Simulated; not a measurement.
Single-point calculation, with input and output: Si2N4

- system: Si2N4, multiplicity 3
- method: UKS PBE0-D4/def2-TZVP

The geometry comes from this level: r2SCAN-D4/def2-SVP.

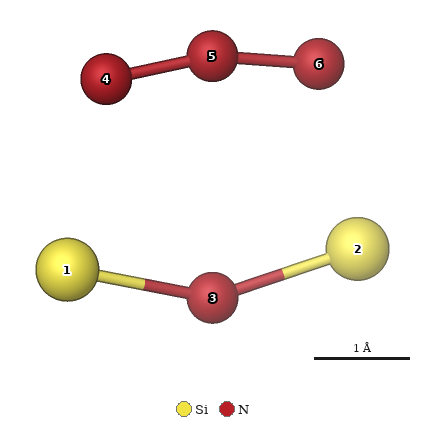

Fig. 1: The input geometry (ball-and-stick view, seen at a tilt; atoms are numbered from 1 in the order of the input). Bond lengths as drawn: N–N 1.18 Å and N–Si 1.66 Å.

The input
```yaml
crystal:
  periodic: [false, false, false]
  atoms:
    - {symbol: Si, position_ang: [-1.844341, 0.270728, -0.201980]}
    - {symbol: Si, position_ang: [0.630308, -1.764400, -0.073950]}
    - {symbol: N, position_ang: [-0.866634, -1.066216, -0.196949]}
    - {symbol: N, position_ang: [-0.246096, 1.555330, 0.102892]}
    - {symbol: N, position_ang: [0.762473, 0.938083, 0.173292]}
    - {symbol: N, position_ang: [1.564291, 0.066475, 0.196704]}
basis:
  gaussian: {orbitals: def2-TZVP}
magnetization: {spin_polarized: true, initial_magnetization: 2}
hamiltonian: {xc: pbe0, dispersion: d4}
scf: {omitted_lower_state_checks: [starts]}
output: {orbitals: {seedname: orbitals}}
```

Run as:
```bash
dft run in.yaml --threads 2 --pin off --events-out ev --progress --plain --max-ram 4352MiB
```

What the program printed
```
Functional definition: PBE0
  name "PBE0"
  cite "Adamo & Barone, J. Chem. Phys. 110, 6158 (1999) doi:10.1063/1.478522"
  cite "Perdew, Burke & Ernzerhof, Phys. Rev. Lett. 77, 3865 (1996) doi:10.1103/PhysRevLett.77.3865"
  parent pbe
  parameter a = 0.25
  parameter kappa = 0.804
  parameter beta = 0.06672455060314922
  exchange = (1 - a)*pbe_x(kappa = kappa, mu = beta*pi^2/3) + a*exact_x
  correlation = pbe_c(beta = beta)
these checks for a lower state are left out or cut short: starts
1156 factors; their error is unknown
mean field evaluation 1: about -21682.8269 eV, gradient 6.0e1 eV
mean field evaluation 2: about -21596.5955 eV, gradient 1.3e2 eV
mean field evaluation 4: about -21698.2784 eV, gradient 1.4e1 eV
mean field evaluation 8: about -21698.9965 eV, gradient 4.2e-1 eV
mean field evaluation 16: about -21699.5996 eV, gradient 1.3e0 eV
mean field evaluation 32: about -21699.9803 eV, gradient 3.7e-5 eV
mean field -21699.98032667 eV, -797.4595682300 hartree, gradient 1.2e-5 eV, S^2 2.031009; 0 other end points of the search recorded, 0 dependent functions left out
reference -21699.98035420 eV, -797.4595692417 hartree; 29, 27 occupied and 169, 171 virtual orbitals, 1156 factors
Total energy: -21700.20926139 eV, -797.4679814260 hartree
Checks for a lower state left out: starts
```

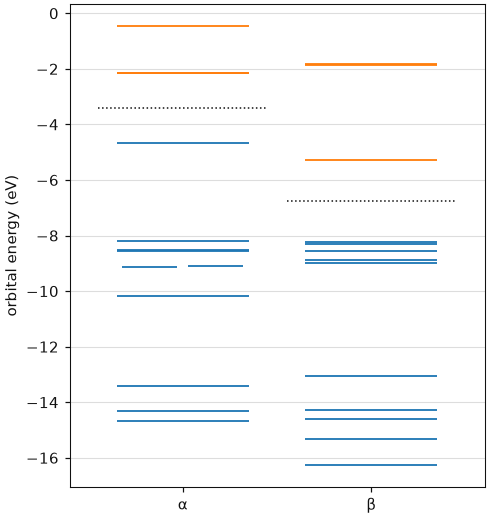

Fig. 2: Orbital energies near the frontier for α and β spins; the dotted line parts filled from empty levels, and levels within 0.02 eV of each other stand side by side. α: highest filled −4.66 eV, lowest empty −2.17 eV, 2.49 eV apart; β: highest filled −8.23 eV, lowest empty −5.28 eV, 2.95 eV apart.

Summary

| quantity | value |
| --- | --- |
| outcome | converged |
| total energy | −21700.2093 eV |
| mean-field energy | −21699.9804 eV |
| dispersion energy | −0.2289 eV |
| ⟨S²⟩ | 2.031 |
| SCF solution under orbital rotations | stable |
| HOMO (either spin) | −4.66 eV |
| LUMO (either spin) | −5.28 eV |
| hardware | 2 threads of Arm Neoverse V2, 23 GiB of memory available, shared host |
| wall time | 23 s (CPU time 45 s) |
| peak memory | 0.91 GiB |
